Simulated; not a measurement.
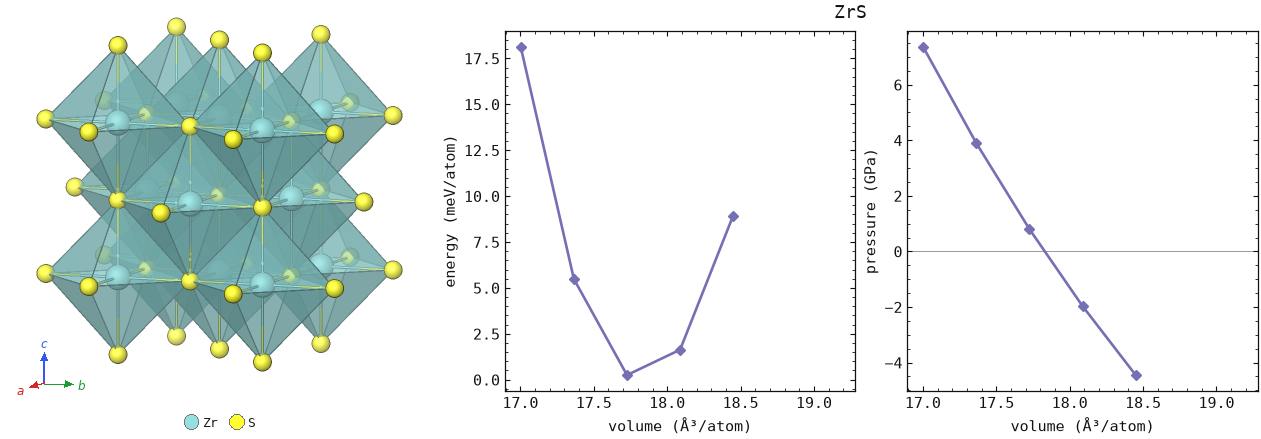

The figure shows the energy and pressure against volume for ZrS, space group Fm-3m (No. 225). The conventional cell is drawn beside the plot.

The given structure:
```cif
data_structure
_symmetry_space_group_name_H-M 'P 1'
_symmetry_Int_Tables_number 1
_cell_length_a 3.7123
_cell_length_b 3.7123
_cell_length_c 3.7123
_cell_angle_alpha 60.000
_cell_angle_beta 60.000
_cell_angle_gamma 60.000
_cell_volume 36.18
loop_
_atom_site_label
_atom_site_type_symbol
_atom_site_fract_x
_atom_site_fract_y
_atom_site_fract_z
_atom_site_occupancy
Zr1 Zr 0.00000 0.00000 0.00000 1
S1 S 0.50000 0.50000 0.50000 1
```

Computed with an electronic-structure code: all-electron LAPW DFT, no spin polarisation; energies at scaled volumes of the given cell, shape and fractions fixed, counted from the fit's minimum, third-order Birch-Murnaghan fit. Level: r2SCAN.

- k mesh: 9×9×9
- occupations: Fermi–Dirac
- smearing width: 0.05 eV
- potentials: all electron LAPW, scalar relativistic
- program settings: basis error eV/atom 0.001

The points at volume 18.81 Å³/atom and 19.17 Å³/atom are left out of the plot. What values does the calculation give there?

```json
{"volume (Å³/atom)": "18.81", "energy (meV/atom)": "21.55", "pressure (GPa)": "-6.67"}
{"volume (Å³/atom)": "19.17", "energy (meV/atom)": "38.92", "pressure (GPa)": "-8.66"}
```

A run of the r2SCAN equation of state behind this (2 atoms in its input) took 25 s on one thread of AMD EPYC 9B45 (Zen 5). The host was shared, and the program was a development build.
